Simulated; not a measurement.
# Absorption coefficient of AlP

AlP in the cubic space group F4̄3m; a = 5.451 Å. The program computed the response with PBE, from independent transitions between the bands, on a mesh of 10 × 10 × 10 k-points, with Gaussian lines of 0.74 eV full width. The curve follows from the dielectric function.

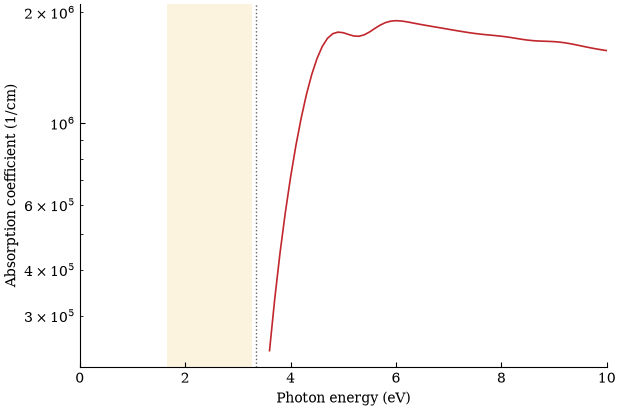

The dotted line marks the smallest vertical gap on the mesh, 3.34 eV. The absorption curve is drawn from 3.6 eV on, since nearer the gap the width of the lines shapes it. At 4.5 eV the coefficient is 1.5 × 10⁶ per cm, so the intensity falls to 1/e within 6.69 nm. Visible light is shaded.

Small bumps, above all near the onset, can be left over from the k-mesh. The attraction between electron and hole is left out; it would move strength to lower energies. Local fields are left out too. The smallest gap of all, 1.55 eV on the mesh, is indirect; the weak absorption that sets in there needs phonons and is missing here. PBE as a rule gives too small gaps, so direct absorption probably starts at a higher energy in the real crystal.

Measured cost: 1.2 s on 16 threads of Arm Neoverse V2, shared host (SCF and optical response, PBE, AlP, 2 atoms, k-mesh 4×4×4, cutoff 420 eV, dense mesh 10×10×10).
